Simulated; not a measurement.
**Al2H (doublet): a spread of methods, bases and active spaces at distance Al1–H3 = 4.328 Å**

What do other methods, bases and active spaces give for Al2H (doublet) at this geometry, and how long do they take?

Method: the settings change from run to run; program: unnamed code, Gaussian basis.

### 1 The geometry

The geometry derives from a PBE0/def2-TZVP stationary point (not a proven minimum). One bond is set to the value named and the two fragments are kept rigid.

3 atoms, charge 0, spin multiplicity 2.

Atoms are counted from 1 here; the program's logs count them from 0.

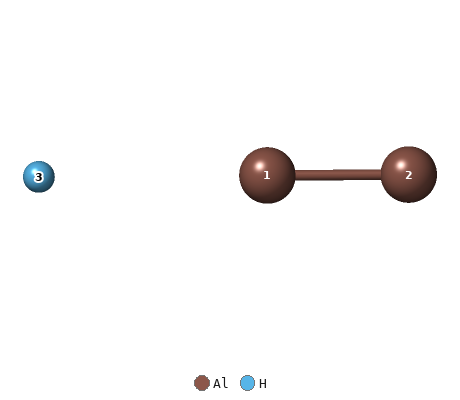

The geometry (aluminium brown, hydrogen blue); atoms are numbered from 1 in the order of the file.

As a file:

```xyz
3
Al2H
Al    0.0000    0.0000   -0.5504
Al    0.0000    0.0000   -3.2273
H     0.0000    0.0000    3.7776
```

### 2 CASSCF(1,2)/cc-pVDZ

Input file in.yaml:

```yaml
crystal:
  periodic: [false, false, false]
  atoms:
    - {symbol: Al, position_ang: [0.000000, 0.000000, -0.550354]}
    - {symbol: Al, position_ang: [0.000000, 0.000000, -3.227292]}
    - {symbol: H, position_ang: [0.000000, 0.000000, 3.777646]}
basis:
  gaussian: {orbitals: cc-pVDZ}
magnetization: {spin_polarized: false, initial_magnetization: 1}
correlation: {active_space: {window: {electrons: 1, orbitals: 2}}}
output: {forces: true}
```

Launch:

```bash
$ dft run in.yaml --threads 1 --pin off --events-out ev --progress --plain --max-ram 2393MiB
```

Standard output:

```text
Functional definition: HF
  name "HF"
  cite "Fock, Z. Phys. 61, 126 (1930) doi:10.1007/BF01340294"
  parent pbe
  exchange = exact_x
  correlation = 0
407 factors; integrals over basis functions are off by at most 6.9e-4 eV
mean field evaluation 1: about -13172.4364 eV, gradient 1.1e1 eV
mean field evaluation 2: about -13172.4409 eV, gradient 1.1e1 eV
mean field evaluation 4: about -13173.1485 eV, gradient 8.6e0 eV
mean field evaluation 8: about -13174.6881 eV, gradient 1.9e-1 eV
mean field evaluation 16: about -13172.8887 eV, gradient 1.2e1 eV
mean field evaluation 32: about -13176.3837 eV, gradient 3.1e-4 eV
mean field evaluation 64: about -13176.8960 eV, gradient 2.9e-1 eV
mean field evaluation 96: about -13176.8967 eV, gradient 9.5e-2 eV
mean field evaluation 128: about -13176.8977 eV, gradient 4.7e-2 eV
mean field evaluation 160: about -13176.3829 eV, gradient 2.9e-1 eV
mean field -13176.89789247 eV, -484.2420659262 hartree, gradient 2.5e-6 eV, S^2 0.750000; 13 other end points of the search recorded, 0 dependent functions left out
reference -13176.89789247 eV, -484.2420659262 hartree; 14, 13 occupied and 27, 28 virtual orbitals, 407 factors
state -13176.89789247 eV, -484.2420659262 hartree
the calculation of the forces begins
Total energy: -13176.89789247 eV, -484.2420659262 hartree
Atom 0 at     0.000000     0.000000    -0.550354 Å, force     0.000000    -0.000000     1.538256 eV/Å
Atom 1 at     0.000000     0.000000    -3.227292 Å, force    -0.000000     0.000000    -1.553641 eV/Å
Atom 2 at     0.000000     0.000000     3.777646 Å, force    -0.000000     0.000000     0.015385 eV/Å
Dipole moment:     0.000000     0.000000    -0.000793 e Å
```

Wall time 1.4 s (1 thread of Intel Xeon Platinum 8488C, shared host).

From the report: 2 determinants; active occupations 1.00, 0.00. With so small a space the active step adds no correlation: the energy is the mean field's.

### 3 NEVPT4(SD)(3,6)/6-31G

Input file in.yaml:

```yaml
crystal:
  periodic: [false, false, false]
  atoms:
    - {symbol: Al, position_ang: [0.000000, 0.000000, -0.550354]}
    - {symbol: Al, position_ang: [0.000000, 0.000000, -3.227292]}
    - {symbol: H, position_ang: [0.000000, 0.000000, 3.777646]}
basis:
  gaussian: {orbitals: 6-31G}
magnetization: {spin_polarized: false, initial_magnetization: 1}
hamiltonian: {pseudopotentials: {relativity: none}}
correlation: {method: fic_nevpt4_sd, electrons: outside_noble_gas, active_space: {window: {electrons: 3, orbitals: 6}}}
accuracy: high
scf: {lower_state_search: full}
```

The command is unchanged.

Standard output, shortened:

```text
Functional definition: HF
  name "HF"
  cite "Fock, Z. Phys. 61, 126 (1930) doi:10.1007/BF01340294"
  parent pbe
[...]
556 factors; integrals over basis functions are off by at most 1.3e-8 eV
[...]
mean field -13175.64902210 eV, -484.1961707865 hartree, gradient 6.7e-9 eV, S^2 0.750000; 14 other end points of the search recorded, 0 dependent functions left out
reference -13175.64902210 eV, -484.1961707865 hartree; 14, 13 occupied and 14, 15 virtual orbitals, 556 factors
state -13176.59263606 eV, -484.2308479600 hartree
state -13176.59263606 eV, -484.2308479600 hartree; corrected -13178.37820741 eV, -484.2964664968 hartree
WARN: 1 active orbitals are nearly empty or full. The corrections depend on them more than the energy does, and are more stable in an active space without them
Total energy: -13178.37820741 eV, -484.2964664968 hartree
```

Run time: 3.8 s. Hardware: 1 thread of Intel Xeon Platinum 8488C, shared host.

From the report: 46 determinants; active occupations 1.11, 0.98, 0.87, 0.02, 0.02, 0.00. The report marks this result as in doubt.

### 4 CASSCF(3,6)/def2-SVP

Input file in.yaml:

```yaml
crystal:
  periodic: [false, false, false]
  atoms:
    - {symbol: Al, position_ang: [0.000000, 0.000000, -0.550354]}
    - {symbol: Al, position_ang: [0.000000, 0.000000, -3.227292]}
    - {symbol: H, position_ang: [0.000000, 0.000000, 3.777646]}
basis:
  gaussian: {orbitals: def2-SVP, point_charges: [{charge: -0.50, position_ang: [4.184, -0.062, 0.828]}]}
magnetization: {spin_polarized: false, initial_magnetization: 1}
correlation: {active_space: {window: {electrons: 3, orbitals: 6}}}
```

Same command.

Standard output, shortened:

```text
Functional definition: HF
  name "HF"
  cite "Fock, Z. Phys. 61, 126 (1930) doi:10.1007/BF01340294"
  parent pbe
[...]
368 factors; integrals over basis functions are off by at most 1.2e-3 eV
[...]
mean field -13172.52727934 eV, -484.0814488561 hartree, gradient 3.3e-6 eV, S^2 0.750000; 22 other end points of the search recorded, 0 dependent functions left out
reference -13172.52727934 eV, -484.0814488561 hartree; 14, 13 occupied and 27, 28 virtual orbitals, 368 factors
state -13173.44462847 eV, -484.1151608147 hartree
[...]
Total energy: -13173.44462847 eV, -484.1151608147 hartree
```

Wall time 3.6 s (1 thread of Intel Xeon Platinum 8488C, shared host).

From the report: 90 determinants; active occupations 1.87, 1.00, 0.06, 0.06, 0.01, 0.00.

### 5 CCSD(T) on ROHF/cc-pVDZ

Input file in.yaml:

```yaml
crystal:
  periodic: [false, false, false]
  atoms:
    - {symbol: Al, position_ang: [0.000000, 0.000000, -0.550354]}
    - {symbol: Al, position_ang: [0.000000, 0.000000, -3.227292]}
    - {symbol: H, position_ang: [0.000000, 0.000000, 3.777646]}
basis:
  gaussian: {orbitals: cc-pVDZ}
magnetization: {spin_polarized: false, initial_magnetization: 1}
hamiltonian: {pseudopotentials: {relativity: scalar}}
correlation: {method: ccsd_t, electrons: all}
accuracy: high
```

Launched as before.

Standard output, shortened:

```text
Functional definition: HF
  name "HF"
  cite "Fock, Z. Phys. 61, 126 (1930) doi:10.1007/BF01340294"
  parent pbe
[...]
773 factors; integrals over basis functions are off by at most 3.9e-9 eV
[...]
mean field -13198.39996155 eV, -485.0322523902 hartree, gradient 8.3e-8 eV, S^2 0.750000; 15 other end points of the search recorded, 0 dependent functions left out
[...]
determinant -13198.39996155 eV, -485.0322523902 hartree, with singles and doubles -13201.89057938 eV, -485.1605302294 hartree
determinant -13197.88777678 eV, -485.0134299471 hartree, with singles and doubles -13201.74292731 eV, -485.1551041157 hartree
determinant -13196.19518088 eV, -484.9512281951 hartree, with singles and doubles -13201.34961593 eV, -485.1406501894 hartree
determinant -13195.03874610 eV, -484.9087300008 hartree, with singles and doubles -13199.12642795 eV, -485.0589495381 hartree
determinant -13194.94905333 eV, -484.9054338521 hartree, with singles and doubles -13198.24138743 eV, -485.0264248988 hartree
determinant -13198.39996155 eV, -485.0322523902 hartree, with singles and doubles -13201.89553333 eV, -485.1607122835 hartree
determinant -13197.88777678 eV, -485.0134299471 hartree, with singles and doubles -13201.74780914 eV, -485.1552835199 hartree
determinant -13196.19518088 eV, -484.9512281951 hartree, with singles and doubles -13201.89344964 eV, -485.1606357095 hartree
[...]
unrestricted determinant -13199.29306485 eV, -485.0650733309 hartree, S^2 1.9562
reference -13198.39996155 eV, -485.0322523902 hartree; 14, 13 occupied and 27, 28 virtual orbitals, 773 factors
second order -2.51582063 eV of doubles, -0.00089867 eV of singles
cycle   1  -3.49557359 eV  change   -1.8e-6 eV  update   4.0e-6
[...]
cycle  18  -3.49557225 eV  change   2.9e-10 eV  update   2.8e-9
perturbative correction -0.11229689 eV, -0.0041268344 hartree
Total energy: -13202.00783069 eV, -485.1648391356 hartree
Relativity: scalar
```

Wall time 17 s (1 thread of Intel Xeon Platinum 8488C, shared host).

From the report: correlation -3.6079 eV; T1 0.009; largest double amplitude 0.14.

### 6 All runs side by side

 † marks a result that the program doubts.

```tsv
level	correlated	functions	energy (eV)	time
CASSCF(1,2)/cc-pVDZ		41	-13176.8979	1.4 s
NEVPT4(SD)(3,6)/6-31G †	outside noble gas	28	-13178.3782	3.8 s
CASSCF(3,6)/def2-SVP (beside a point charge)		41	-13173.4446	3.6 s
CCSD(T) on ROHF/cc-pVDZ (relativity set)	all	41	-13202.0078	17 s
```

### 7 Outcome

```
quantity                                           value
    runs                                               4
quickest                      CASSCF(1,2)/cc-pVDZ, 1.4 s
 slowest  CCSD(T) on ROHF/cc-pVDZ (relativity set), 17 s
```

**Reading.** Total energies in different bases, with other cores or another treatment of relativity can't be set against each other. CCSD(T) on ROHF/cc-pVDZ (relativity set) took 12 times as long as CASSCF(1,2)/cc-pVDZ; the jobs differ in more than the method.
